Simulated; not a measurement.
# Atoms in K₂Sn₃O₇

K₂Sn₃O₇ in the orthorhombic space group Pnma, with a = 16.870 Å, b = 3.150 Å and c = 12.703 Å. The picture shows the structure after relaxing cell and atoms with r²SCAN.

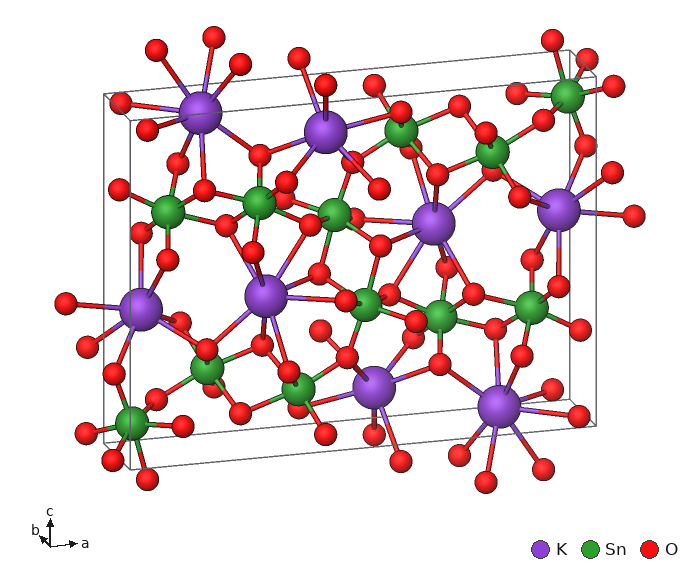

Thin lines mark the conventional cell. Atoms beyond the cell are drawn where they complete the neighbours of those inside.

Of the 8 K atoms in the cell, 4 have eight O neighbours, 2.77–2.91 Å away. The other 4 have seven O neighbours, 2.72–2.78 Å away. Around each Sn lie six O, at the corners of a distorted octahedron, 1.97–2.21 Å away. The SnO₆ octahedra share edges and corners with one another. Taken together, the bonds run through the whole crystal in three dimensions.

The conventional cell holds 4 formula units in 675.1 Å³, which makes a density of 5.38 g/cm³. The run says nothing on whether this crystal structure is the stable one.

Measured cost: 16 min on 4 threads of Arm Neoverse V2, shared host (cell relaxation, r2SCAN, K2Sn3O7, 48 atoms, k-mesh 2×8×2, cutoff 500 eV).
